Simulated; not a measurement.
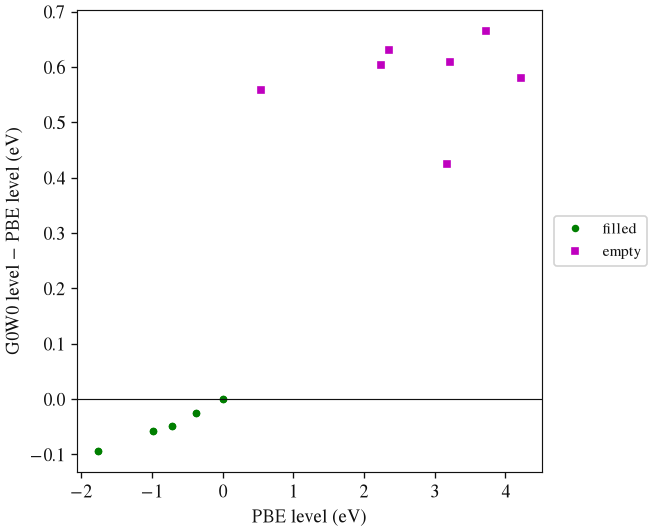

Change of each level from PBE to G0W0 against its PBE energy, both sets counted from their own valence top.

System: zincblende CdSe, space group F-43m, 2 atoms in the primitive cell, relaxed with r2SCAN; cubic a = 6.136 Å. Starting point: PBE, built-in PAW set, no spin polarisation, no spin-orbit coupling, 4×4×4 k mesh, 420 eV cutoff, fixed occupations. Many-body step: G0W0 with empty bands 240, screening cutoff 150 eV and frequency treatment contour deformation.

Question: What does G0W0 do to the gap?

Answer: Over the k points that were corrected, the smallest gap goes from 0.54 eV in PBE (direct at Γ) to 1.10 eV in G0W0 (direct at Γ), a change of +0.56 eV (+103 %).

Question: What are the quasiparticle weights at the band edges?

Answer: The quasiparticle weight (renormalisation factor) lies between 0.69 and 0.74 for the top filled and first empty levels.

Question: Is the correction a rigid shift of the empty levels?

Answer: Counted from the valence top, the lowest empty level moves by +0.56 eV at Γ, +0.63 eV at L and +0.42 eV at X; over the 5 points that were corrected the shifts run from +0.42 to +0.63 eV: a spread of 0.21 eV on a mean of 0.56 eV, so one scissor shift doesn't describe this level. Only two empty levels a point were corrected, so a higher one could drop under them. The top filled level also moves against the valence top, by −0.09 eV at X.

| k point | PBE direct gap (eV) | G0W0 direct gap (eV) |
| --- | --- | --- |
| Γ | 0.54 | 1.10 |
| L | 3.06 | 3.74 |
| X | 4.94 | 5.46 |

The k mesh is coarse (spacing up to 0.44 Å⁻¹), so the values aren't converged. The filled d shell of Cd makes such GW gaps lie low. The GW screening of so narrow a gap isn't settled on this k mesh. Spin-orbit coupling is left out, which matters for Se. The usual form of CdSe is wurtzite, though both occur. Bands, cutoffs and mesh are finite, so these values aren't at the basis limit.

The run behind this (2 atoms in its input) needed 39 s of wall time on 4 threads of Arm Neoverse V1, with a peak memory of 0.97 GiB. Command: `dft run input.yaml --threads 4 --pin off --max-ram 4608MiB --backend cpu --events-out ev --progress --plain --runs-dir out`. The host was shared, and the program was a development build.
